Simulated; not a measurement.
# MgO: phonon dispersion

Periclase (MgO), cubic, space group Fm3̄m (No. 225); a = 4.161 Å. The phonons were computed with LDA from force constants that density-functional perturbation theory gave on 4 × 4 × 4 wavevectors (a plane-wave cutoff of 420 eV and 8 × 8 × 8 k-points), at the computed lattice constants. The density of states beside it is slightly smoothed.

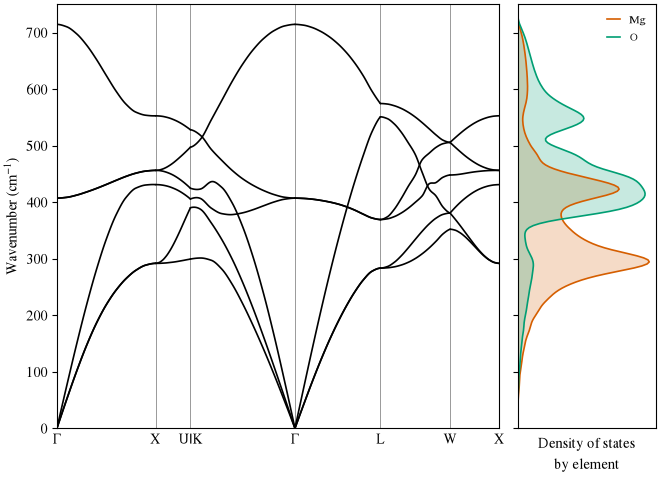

The primitive cell holds two atoms, which makes six branches: three acoustic ones and three optical ones. In the lowest 30 % of the frequency range Mg has 67 % of the density of states, in the highest quarter O has 78 %. The slopes of the acoustic branches next to Γ give speeds of sound towards X of 6.4 km/s for the two transverse waves and 9.4 km/s for the longitudinal one. The LO–TO splitting is included. It puts the highest mode at Γ, approached from X, at 714 cm⁻¹; without it all modes there would lie at 407 cm⁻¹ or below.

| point | frequencies (cm⁻¹) |
| --- | --- |
| Γ | 0.0 (3×), 407 (2×), 714 |
| X | 292 (2×), 431, 456 (2×), 553 |
| U, K | 299, 390, 406, 425, 497, 528 |
| L | 283 (2×), 369 (2×), 551, 574 |
| W | 352, 381 (2×), 448, 506 (2×) |

Cost of the run (DFPT phonons, LDA, MgO, 2 atoms, k-mesh 8×8×8, cutoff 420 eV, q-mesh 4×4×4): 17 s of wall time on 4 threads of Arm Neoverse V2, shared host.
